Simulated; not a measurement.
# ThSiO4 (I4_1/amd): the host for defect calculations, part 3 of 3

Aim: the runs on the perfect crystal ThSiO4 (I4_1/amd) that a defect calculation needs first.

Plane-wave PAW DFT, PBEsol; relaxation of the host's cell and atoms (the session's first sound run).

So far: The starting structure; Host cell relaxation; Primitive cell on a dense mesh; Self-consistent run; Defect free supercell relaxed from its symmetric sites.

## Step 6: Defect free supercell relaxed from displaced atoms

This step: plane-wave PAW DFT, PBEsol; relaxation of the defect-free supercell from random displacements, a test of the host's stability.

Input file pristine.rattled/input.yaml:

```yaml
crystal:
  lattice:
    - [0.0, 7.1297548692, 6.301605847]
    - [7.1297548692, 0.0, 6.301605847]
    - [7.1297548692, 7.1297548692, 0.0]
  atoms:
    - { symbol: Th, position: [0.0, 0.0, 0.5] }
    - { symbol: Th, position: [0.25, 0.25, 0.75] }
    - { symbol: Th, position: [0.5, 0.5, 0.0] }
    - { symbol: Th, position: [0.75, 0.75, 0.25] }
    - { symbol: Th, position: [0.125, 0.625, 0.375] }
    - { symbol: Th, position: [0.375, 0.875, 0.625] }
    - { symbol: Th, position: [0.625, 0.125, 0.875] }
    - { symbol: Th, position: [0.875, 0.375, 0.125] }
    - { symbol: Si, position: [0.0, 0.0, 0.0] }
    - { symbol: Si, position: [0.25, 0.25, 0.25] }
    - { symbol: Si, position: [0.5, 0.5, 0.5] }
    - { symbol: Si, position: [0.75, 0.75, 0.75] }
    - { symbol: Si, position: [0.125, 0.625, 0.875] }
    - { symbol: Si, position: [0.375, 0.875, 0.125] }
    - { symbol: Si, position: [0.625, 0.125, 0.375] }
    - { symbol: Si, position: [0.875, 0.375, 0.625] }
    - { symbol: O, position: [0.2448400495, 0.422070437, 0.2551599505] }
    - { symbol: O, position: [0.4948400495, 0.672070437, 0.5051599505] }
    - { symbol: O, position: [0.7448400495, 0.922070437, 0.7551599505] }
    - { symbol: O, position: [0.9948400495, 0.172070437, 0.0051599505] }
    - { symbol: O, position: [0.1198400495, 0.797070437, 0.702929563] }
    - { symbol: O, position: [0.3698400495, 0.047070437, 0.952929563] }
    - { symbol: O, position: [0.6198400495, 0.297070437, 0.202929563] }
    - { symbol: O, position: [0.8698400495, 0.547070437, 0.452929563] }
    - { symbol: O, position: [0.047070437, 0.3698400495, 0.6301599505] }
    - { symbol: O, position: [0.297070437, 0.6198400495, 0.8801599505] }
    - { symbol: O, position: [0.547070437, 0.8698400495, 0.1301599505] }
    - { symbol: O, position: [0.797070437, 0.1198400495, 0.3801599505] }
    - { symbol: O, position: [0.172070437, 0.9948400495, 0.827929563] }
    - { symbol: O, position: [0.422070437, 0.2448400495, 0.077929563] }
    - { symbol: O, position: [0.672070437, 0.4948400495, 0.327929563] }
    - { symbol: O, position: [0.922070437, 0.7448400495, 0.577929563] }
    - { symbol: O, position: [0.077929563, 0.2551599505, 0.2448400495] }
    - { symbol: O, position: [0.327929563, 0.5051599505, 0.4948400495] }
    - { symbol: O, position: [0.577929563, 0.7551599505, 0.7448400495] }
    - { symbol: O, position: [0.827929563, 0.0051599505, 0.9948400495] }
    - { symbol: O, position: [0.202929563, 0.8801599505, 0.297070437] }
    - { symbol: O, position: [0.452929563, 0.1301599505, 0.547070437] }
    - { symbol: O, position: [0.702929563, 0.3801599505, 0.797070437] }
    - { symbol: O, position: [0.952929563, 0.6301599505, 0.047070437] }
    - { symbol: O, position: [0.1301599505, 0.452929563, 0.8698400495] }
    - { symbol: O, position: [0.3801599505, 0.702929563, 0.1198400495] }
    - { symbol: O, position: [0.6301599505, 0.952929563, 0.3698400495] }
    - { symbol: O, position: [0.8801599505, 0.202929563, 0.6198400495] }
    - { symbol: O, position: [0.0051599505, 0.827929563, 0.172070437] }
    - { symbol: O, position: [0.2551599505, 0.077929563, 0.422070437] }
    - { symbol: O, position: [0.5051599505, 0.327929563, 0.672070437] }
    - { symbol: O, position: [0.7551599505, 0.577929563, 0.922070437] }
basis:
  ecutwfc: 420
  xc_grid: 2
hamiltonian:
  xc: pbesol
kpoints:
  mp_grid: { grid: [1, 1, 1], shift: [0.25, 0.25, 0.25] }
scf:
  occupations: { method: fermi_dirac, width: 0.01 }
  max_iter: 80
output:
  forces: true
relax:
  f_tol: 0.01
  max_steps: 120
  random_displacement: { amplitude: 0.08, seed: 549 }
checkpoint:
  write: "../pristine.rattled.run"
  compress: false
  write_wavefunctions: false
  write_every: 100000
```

Launch:

```sh
dft run input.yaml --threads 4 --pin off --max-ram 7536MiB --backend cpu --events-out ev --progress --plain --runs-dir out
```

Numbers of over 12 decimals in the logs are rounded to 6 here.

The log of the run:

```text
[...]
Crystal: 48 atoms, lattice volume = 640.664 Å³
Basis set: ecut = 420 eV, 12505 PW (Γ), exchange–correlation on 128×128×144 points (8 copies of the dense FFT grid, shifted against one another)
Bands: 208, of which v1, the nominal top of the filled ones, is band 160 counted from 1 (159 counted from 0)
Symmetry: 1 space group operations
k-points: 1
[...]
SCF iter   1: F=—  HF=-127447.423210 eV  |F-HF|=—  |Δ(HF+E_count)|=         —  Δρ=1.46e-2  dr2=1.17e0  ethr=1.77e-3  ⟨swp⟩=7.0  Hψ=838  notcnv=0  defer=17
[...]
SCF iter   7: F=-127447.149599 eV  HF=-127447.149599 eV  |F-HF|=4.18e-7  |Δ(HF+E_count)|=   3.06e-6  Δρ=1.85e-5  dr2=2.08e-6  ethr=7.81e-10  ⟨swp⟩=5.0  Hψ=685  notcnv=0
SCF 1 converged in 7 iterations: F = -127447.149599 eV  dr2 = 2.08e-6
[...]
relax step   1: F+E_penalty+E_count = -127447.14959896 eV  Δ(F+E_penalty+E_count) = +0.000e0 eV  max|allowed force component| = 5.724e0 eV/Å  Δτ_max = 0.0000 Å  (7 SCF iters, dr2 threshold 2.50e-6 eV, accepted)
[...]
relax step   2: F+E_penalty+E_count = -127448.50937537 eV  Δ(F+E_penalty+E_count) = -1.360e0 eV  max|allowed force component| = 2.864e0 eV/Å  Δτ_max = 0.1948 Å  (7 SCF iters, dr2 threshold 1.00e-4 eV, accepted)
relax step   3: F+E_penalty+E_count = -127450.06649897 eV  Δ(F+E_penalty+E_count) = -1.557e0 eV  max|allowed force component| = 5.967e-2 eV/Å  Δτ_max = 0.1250 Å  (6 SCF iters, dr2 threshold 1.00e-4 eV, accepted)
relax step   4: F+E_penalty+E_count = -127450.06651941 eV  Δ(F+E_penalty+E_count) = -2.044e-5 eV  max|allowed force component| = 5.961e-2 eV/Å  Δτ_max = 0.0000 Å  (5 SCF iters, accepted)
relax step   5: F+E_penalty+E_count = -127450.04857564 eV  Δ(F+E_penalty+E_count) = +1.794e-2 eV  max|allowed force component| = 2.410e-1 eV/Å  Δτ_max = 0.0320 Å  (7 SCF iters, dr2 threshold 2.22e-7 eV, rejected (line search))
relax step   6: F+E_penalty+E_count = -127450.06725049 eV  Δ(F+E_penalty+E_count) = -7.311e-4 eV  max|allowed force component| = 6.223e-2 eV/Å  Δτ_max = 0.0160 Å  (8 SCF iters, accepted)
relax step   7: F+E_penalty+E_count = -127450.06852064 eV  Δ(F+E_penalty+E_count) = -1.270e-3 eV  max|allowed force component| = 3.595e-3 eV/Å  Δτ_max = 0.0116 Å  (4 SCF iters, dr2 threshold 3.87e-6 eV, accepted)
[...]
SCF iter   4: F=-127450.068521 eV  HF=-127450.068521 eV  |F-HF|=2.07e-9  |Δ(HF+E_count)|=   1.98e-9  Δρ=1.52e-6  dr2=1.90e-8  ethr=3.13e-11  ⟨swp⟩=4.0  Hψ=628  notcnv=0
SCF 8 converged in 4 iterations: F = -127450.068521 eV  dr2 = 1.90e-8
relax step   8: F+E_penalty+E_count = -127450.06852112 eV  Δ(F+E_penalty+E_count) = -4.761e-7 eV  max|allowed force component| = 3.572e-3 eV/Å  Δτ_max = 0.0000 Å  (4 SCF iters, accepted)
SCF converged after 4 iterations
Free energy (F): -127450.068521 eV
[...]
Internal energy: -127450.068521 eV  (E = F + TS)
E sigma→0 (E₀):  -127450.068521 eV
Fermi energy:    10.116149 eV
[...]
--- Forces (eV/Å), atoms counted from 1 ---
  atom   1  Th    -0.00280512     0.00070295    -0.00010506
  atom   2  Th    -0.00146524     0.00201930    -0.00014567
  atom   3  Th    -0.00194448     0.00030710    -0.00050964
  atom   4  Th    -0.00009302     0.00329367     0.00038229
  atom   5  Th     0.00056051    -0.00053559     0.00100979
  atom   6  Th     0.00260023    -0.00157103    -0.00083250
  atom   7  Th     0.00122128    -0.00116543     0.00076056
  atom   8  Th     0.00213769    -0.00357166    -0.00105639
  atom   9  Si    -0.00096472     0.00006498     0.00022786
  atom  10  Si    -0.00062784    -0.00032465    -0.00013205
  atom  11  Si    -0.00095995    -0.00004683    -0.00060446
  atom  12  Si    -0.00061253     0.00080904     0.00010328
  atom  13  Si     0.00220670    -0.00068121     0.00109168
  atom  14  Si     0.00222058    -0.00181296    -0.00084716
  atom  15  Si     0.00074404    -0.00017444     0.00027122
  atom  16  Si     0.00193152    -0.00080602     0.00015957
  atom  17  O      0.00041638     0.00169285    -0.00031645
  atom  18  O      0.00092974    -0.00026785     0.00079226
  atom  19  O      0.00062003    -0.00024546     0.00049320
  atom  20  O      0.00104124    -0.00063999     0.00013325
  atom  21  O     -0.00022697     0.00126620     0.00008212
  atom  22  O     -0.00000307     0.00047388     0.00001865
  atom  23  O      0.00139081     0.00193490     0.00126798
  atom  24  O      0.00114929     0.00053038     0.00106397
  atom  25  O     -0.00009617     0.00122258     0.00051280
  atom  26  O     -0.00026014     0.00180326    -0.00001651
  atom  27  O     -0.00026038     0.00111161     0.00021204
  atom  28  O      0.00010852     0.00158029     0.00059276
  atom  29  O      0.00005239     0.00059610     0.00060821
  atom  30  O     -0.00064581    -0.00012900     0.00025546
  atom  31  O      0.00038198     0.00173727     0.00105889
  atom  32  O     -0.00007900    -0.00027147     0.00154006
  atom  33  O      0.00105466    -0.00126794     0.00030181
  atom  34  O      0.00063984    -0.00052494    -0.00048731
  atom  35  O     -0.00016862    -0.00158873    -0.00084155
  atom  36  O      0.00082433    -0.00205419     0.00005685
  atom  37  O     -0.00010437    -0.00007912     0.00025240
  atom  38  O     -0.00099703    -0.00116288    -0.00114845
  atom  39  O     -0.00014482    -0.00084169    -0.00131595
  atom  40  O     -0.00075994    -0.00121300    -0.00026523
  atom  41  O     -0.00234385     0.00027016    -0.00116556
  atom  42  O     -0.00106748     0.00098977    -0.00136445
  atom  43  O     -0.00178940     0.00148081     0.00018235
  atom  44  O     -0.00053685    -0.00031095     0.00033951
  atom  45  O     -0.00011296    -0.00066116    -0.00084244
  atom  46  O     -0.00098408    -0.00064636    -0.00067417
  atom  47  O     -0.00155107    -0.00083971    -0.00098424
  atom  48  O     -0.00060755    -0.00045422    -0.00011644
  max |Σ_I F_I| component: 1.93e-5 eV/Å
--- Relaxed structure (8 steps of the walk, 7 accepted, 0 SCFs on fresh bases) ---
  F+E_penalty+E_count = -127450.06852112 eV   max|allowed force component| = 3.572e-3 eV/Å
  atoms:
    - { symbol: Th, position: [0.000907, -0.000474, 0.498819] }
    - { symbol: Th, position: [0.250911, 0.249545, 0.748750] }
    - { symbol: Th, position: [0.500917, 0.499546, -0.001200] }
    - { symbol: Th, position: [0.750903, 0.749530, 0.248741] }
    - { symbol: Th, position: [0.125722, 0.624707, 0.373784] }
    - { symbol: Th, position: [0.375801, 0.874662, 0.623774] }
    - { symbol: Th, position: [0.625734, 0.124709, 0.873795] }
    - { symbol: Th, position: [0.875813, 0.374633, 0.123789] }
    - { symbol: Si, position: [0.000791, -0.000347, -0.001230] }
    - { symbol: Si, position: [0.250778, 0.249674, 0.248808] }
    - { symbol: Si, position: [0.500770, 0.499675, 0.498761] }
    - { symbol: Si, position: [0.750778, 0.749661, 0.748826] }
    - { symbol: Si, position: [0.125920, 0.624533, 0.873776] }
    - { symbol: Si, position: [0.375877, 0.874573, 0.123774] }
    - { symbol: Si, position: [0.625907, 0.124536, 0.373765] }
    - { symbol: Si, position: [0.875890, 0.374545, 0.623770] }
    - { symbol: O, position: [0.245657, 0.421786, 0.253832] }
    - { symbol: O, position: [0.495699, 0.671733, 0.503835] }
    - { symbol: O, position: [0.745700, 0.921723, 0.753900] }
    - { symbol: O, position: [0.995720, 0.171710, 0.003852] }
    - { symbol: O, position: [0.120841, 0.796486, 0.701639] }
    - { symbol: O, position: [0.370826, 0.046527, 0.951629] }
    - { symbol: O, position: [0.620860, 0.296454, 0.201601] }
    - { symbol: O, position: [0.870831, 0.546463, 0.451606] }
    - { symbol: O, position: [0.047951, 0.369476, 0.628840] }
    - { symbol: O, position: [0.297988, 0.619469, 0.878830] }
    - { symbol: O, position: [0.547931, 0.869497, 0.128861] }
    - { symbol: O, position: [0.797974, 0.119444, 0.378846] }
    - { symbol: O, position: [0.172724, 0.994615, 0.826612] }
    - { symbol: O, position: [0.422726, 0.244614, 0.076670] }
    - { symbol: O, position: [0.672680, 0.494626, 0.326587] }
    - { symbol: O, position: [0.922710, 0.744588, 0.576681] }
    - { symbol: O, position: [0.078766, 0.254677, 0.243696] }
    - { symbol: O, position: [0.328734, 0.504724, 0.493658] }
    - { symbol: O, position: [0.578746, 0.754733, 0.743706] }
    - { symbol: O, position: [0.828759, 0.004692, 0.993670] }
    - { symbol: O, position: [0.203960, 0.879587, 0.295959] }
    - { symbol: O, position: [0.454019, 0.129577, 0.545955] }
    - { symbol: O, position: [0.703992, 0.379592, 0.795951] }
    - { symbol: O, position: [0.954024, 0.629534, 0.045977] }
    - { symbol: O, position: [0.130964, 0.452507, 0.868671] }
    - { symbol: O, position: [0.380931, 0.702554, 0.118650] }
    - { symbol: O, position: [0.630925, 0.952510, 0.368669] }
    - { symbol: O, position: [0.880935, 0.202494, 0.618701] }
    - { symbol: O, position: [0.005811, 0.827745, 0.170948] }
    - { symbol: O, position: [0.255791, 0.077785, 0.421004] }
    - { symbol: O, position: [0.505799, 0.327786, 0.670953] }
    - { symbol: O, position: [0.755804, 0.577746, 0.921002] }
```

Wall time 40 s (4 threads of Arm Neoverse V1, shared host); peak memory 1.1 GiB; 2.5 min of CPU time.

The steps of the relaxation:

```tsv
step	energy less that of the first step (eV)	largest force component (eV/Å)
1	0.0000	5.7243
2	-1.3598	2.8638
3	-2.9169	0.0597
4	-2.9169	0.0596
5	-2.8990	0.2410
6	-2.9177	0.0622
7	-2.9189	0.0036
8	-2.9189	0.0036
```

Relaxation step 5 was tried and not accepted.

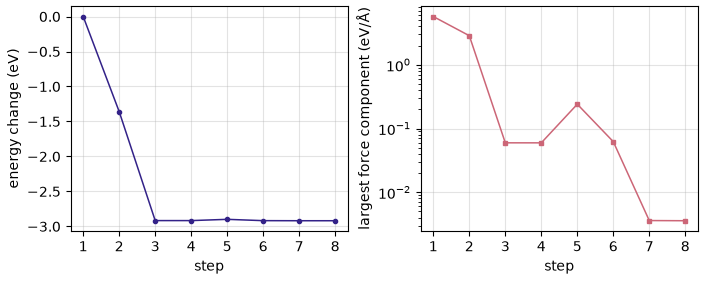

Energy and largest force along the relaxation.

The relaxation ends 61 meV an atom lower than the displaced start, with a largest force component of 0.0036 eV/Å.

## Step 7: Outcome

| Quantity | Value |
| --- | --- |
| primitive cell vectors, lengths | 5.945, 5.945, 5.945 Å |
| supercell relaxed in its symmetry less the displaced and relaxed one | 0.000 eV |
| energy an atom at one point at (¼, ¼, ¼) less that on the dense mesh | -0.001 eV |

Step 2: The cell shrank by 0.9 % in volume. Step 2: From the first step to the last the energy fell by 0.027 eV, across changes of basis, and the largest move was 0.012 Å (O9 and 7 other atoms alike). Step 6: The energy fell by 2.919 eV from the randomly displaced start; the atoms end within 0.005 Å of the sites as typed, once the mean shift is taken out. The displaced cell ends within 0.01 eV of the symmetric one relaxed in its symmetry, so no lower structure shows in this supercell. All at zero temperature.

[Logs are printed without paths, hosts, clocks, repeated set-up lines and the standing remarks that a program may print on its own settings, such as how far it seeks lower states.]

[Hosts, paths, dates, database ids (printed as entryN), source tags and the programs' standing remarks are cut or masked in the printed files.]

[Runs of the host that timed out are not shown.]

[For some hosts the program warned that the k-mesh of the response run may be too coarse for force constants and the static dielectric constant; such warnings are not always shown.]
